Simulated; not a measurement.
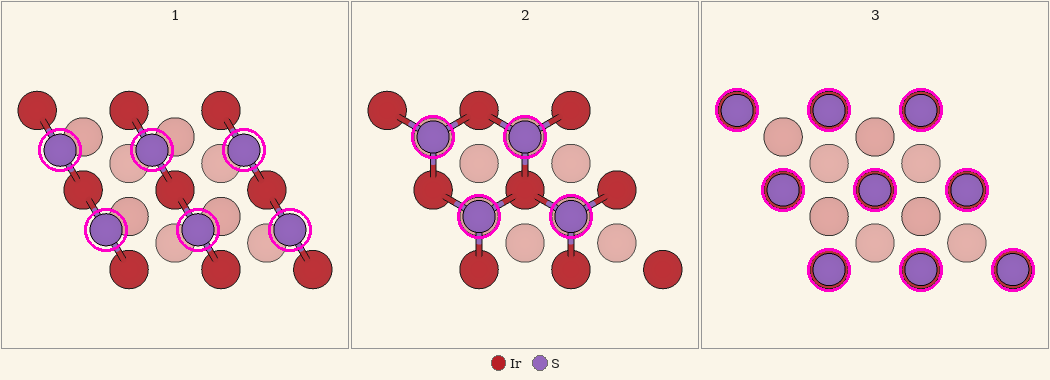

S on an Ir(111) slab cut from the Fm-3m phase, its upper half relaxed before the scan (3 atoms of substrate and one adsorbate in a 1 × 1 cell). S is moved over the surface cell; relaxed at each place: the height of the adsorbate's atoms; substrate rigid; the origin of the map has the adsorbate above Ir3. Places are given modulo a cell vector. The map is drawn in real space over the plane of the surface. The scan uses a 6 × 6 grid; 10 points were computed and 26 follow by symmetry. Energies: eV, counted from the lowest grid point. With one adsorbate in each 1 × 1 cell, its nearest image is 2.7 Å away, so neighbouring adsorbates interact. Level of theory: DFT PBE, scalar-relativistic, plane waves, PAW. Settings: cutoff 420 eV, k-mesh 12×12×1, gaussian smearing 0.1 eV, no spin polarisation.

The numbered pictures are structures from this grid. Rings mark the moved atoms.

Question: Rank them by energy, lowest first.

Answer: 3, at the top site over a surface Ir atom, (0/6, 0/6) of the cell vectors: 0.00 eV; 2, at a threefold hollow over a second-layer Ir atom, (2/6, 4/6) of the cell vectors: 0.49 eV; 1, at a bridge site between two Ir atoms, (0/6, 3/6) of the cell vectors: 0.59 eV.

The map, with the structures marked:

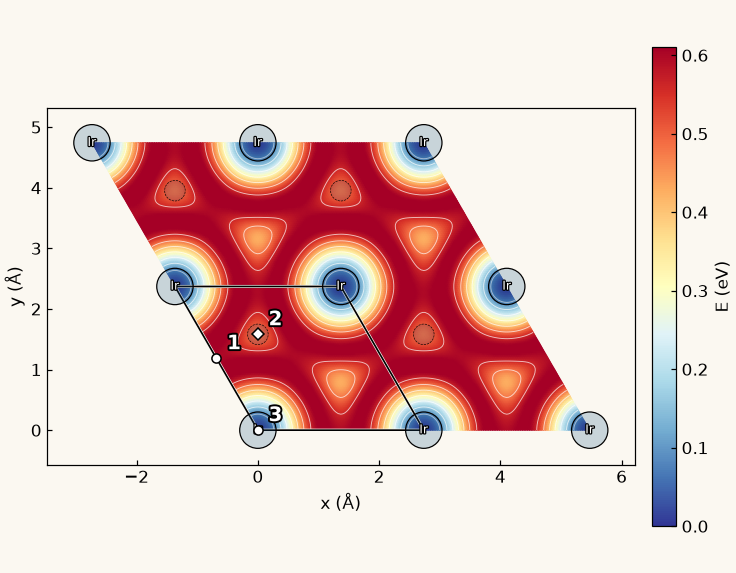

The picture shows a smooth colour map with a few white contour lines, labelled circles for the atoms of the top layer and small ones for the second layer, the outline of one cell of the 2 × 2 shown. Between grid points the surface is interpolated.

PAW datasets: the set soft_1.

Timing: a run of the calculation behind this (4 atoms in its input) took 9.7 min (wall time) on one thread of Intel Xeon Platinum 8259CL (Skylake/Cascade Lake). The command was `dft run input.yaml --threads 1 --pin off --max-ram 3072MiB --backend cpu --events-out ev --progress --plain --runs-dir out`. The host was shared, so the time is rough. The program was a development build.
